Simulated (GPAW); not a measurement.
# The O K edge of K₃ClO with and without a core hole

K₃ClO (space group Pm, No. 6); a = 5.144 Å, b = 5.137 Å, c = 5.147 Å and β = 90.5°. The absorbing O atom has six K at 2.57 to 2.59 Å as nearest neighbours. GPAW gave the spectrum, with LDA and dipole transitions into the empty bands. The lines are broadened by a Gaussian of 0.9 eV full width that widens to 3.5 eV at 25 eV.

Both curves are for the same site and scaled to the same mean over the first 20 eV, so a change of the whole doesn't show. Each counts energy from its own lowest empty level.

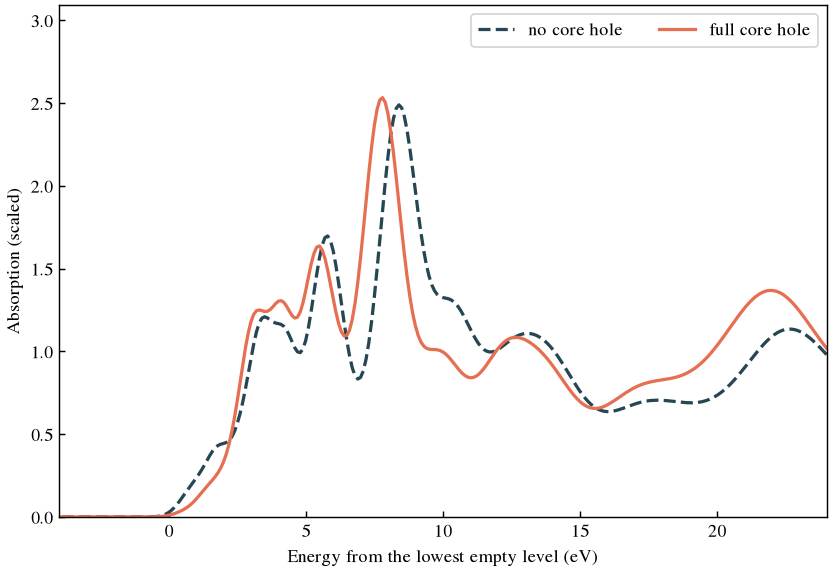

Point by point the curves differ by up to 42 % of the greatest height. A strong maximum moves from 8.4 to 7.8 eV. The cell is small for a core hole: its images are 7.2 Å away. The structure is taken as given: this run doesn't tell whether it is the form that the compound takes at room conditions.

Unless a measurement is named, the values are calculated.

Wall times of the underlying runs (GPAW, LDA, K3ClO, cutoff 500 eV), all on 4 MPI ranks of Arm Neoverse V2, shared host:

| run | atoms | k-mesh | spectrum's k-mesh | empty bands | core hole | wall time |
| --- | --- | --- | --- | --- | --- | --- |
| SCF | 5 | 5×5×5 | – | – | – | 18 s |
| core-level spectrum | 5 | 5×5×5 | 5×5×5 | 84 | – | 76 s |
| core-level spectrum | 10 | 4×3×3 | 5×4×4 | 164 | FCH | 5.2 min |
